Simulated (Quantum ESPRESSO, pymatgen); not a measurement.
# The cell of Al by seven functionals, against the measured one

Al (space group Fm3̄m, No. 225), with a = 4.034 Å, as measured (doi:10.1021/jp102463p). The cell and the atoms were relaxed at zero pressure with seven functionals in Quantum ESPRESSO.

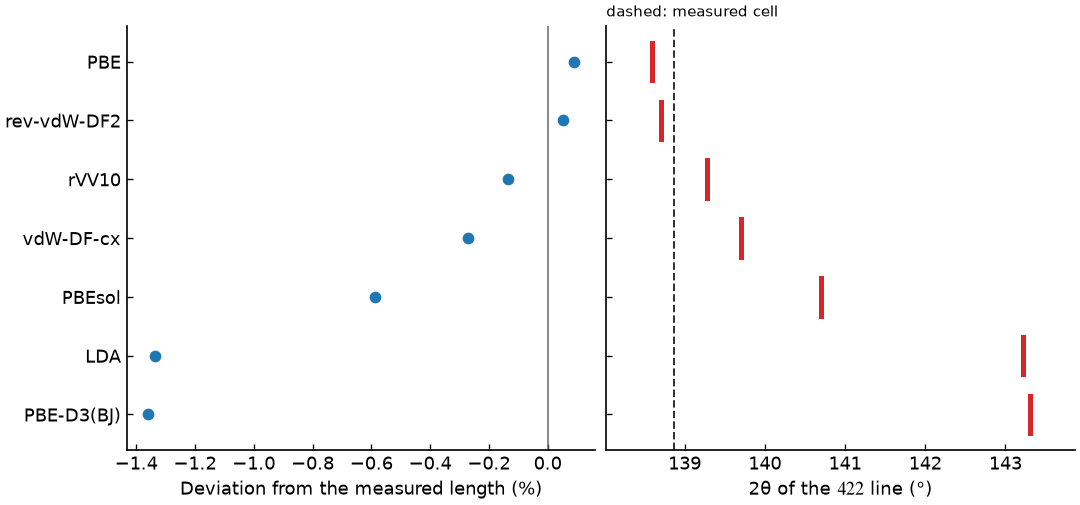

rev-vdW-DF2 and PBE come closest to the measured volume (+0.2 % and +0.3 %); PBE-D3(BJ) gives the smallest cell (−4.0 %) and PBE the largest (+0.3 %). LDA, PBEsol and PBE follow in their usual order: LDA binds most strongly, PBE least. The dispersion correction in PBE-D3(BJ) makes the cell's volume 4.3 % smaller than with PBE alone. In a powder pattern that matters: with Cu Kα radiation (1.5418 Å) the (422) line stands at 138.86° for the measured cell and between 138.59° and 143.30° for the computed ones, a smaller cell giving the larger angle. The computed cells leave out thermal expansion and zero-point motion, which usually make a real cell slightly larger; the temperature of the measurement isn't recorded.

| functional | a (Å) | volume (%) |
| --- | --- | --- |
| measured | 4.034 |  |
| PBE-D3(BJ) | 3.979 | −4.0 |
| LDA | 3.980 | −4.0 |
| PBEsol | 4.010 | −1.8 |
| vdW-DF-cx | 4.023 | −0.8 |
| rVV10 | 4.028 | −0.4 |
| rev-vdW-DF2 | 4.036 | +0.2 |
| PBE | 4.038 | +0.3 |

Measured cost of the runs behind these results (Al), on shared hosts:

| program | run | level | atoms | k-mesh | cutoff | hardware | wall time |
| --- | --- | --- | --- | --- | --- | --- | --- |
| pymatgen | X-ray powder pattern | – | – | – | – | 3 threads of Intel Xeon at 2.80GHz (Skylake/Cascade Lake) | 5.2 s |
| Quantum ESPRESSO's pw.x | cell relaxation | PBE | 1 | 14×14×14 | 544.2 eV | 4 MPI ranks of Arm Neoverse V1 | 4.7 s |
| Quantum ESPRESSO's pw.x | cell relaxation | PBEsol | 1 | 14×14×14 | 544.2 eV | 4 MPI ranks of Arm Neoverse V1 | 5.1 s |
| Quantum ESPRESSO's pw.x | cell relaxation | LDA | 1 | 14×14×14 | 544.2 eV | 4 MPI ranks of Arm Neoverse V1 | 5.2 s |
| Quantum ESPRESSO's pw.x | cell relaxation | PBE-D3(BJ) | 1 | 14×14×14 | 544.2 eV | 4 MPI ranks of Arm Neoverse V1 | 5.1 s |
| Quantum ESPRESSO's pw.x | cell relaxation | vdW-DF-cx | 1 | 14×14×14 | 544.2 eV | 4 MPI ranks of Arm Neoverse V1 | 20 s |
| Quantum ESPRESSO's pw.x | cell relaxation | rVV10 | 1 | 14×14×14 | 544.2 eV | 4 MPI ranks of Arm Neoverse V1 | 6.9 s |
| Quantum ESPRESSO's pw.x | cell relaxation | rev-vdW-DF2 | 1 | 14×14×14 | 544.2 eV | 4 MPI ranks of Arm Neoverse V1 | 21 s |

[This study's Quantum ESPRESSO runs used version 7.5.]
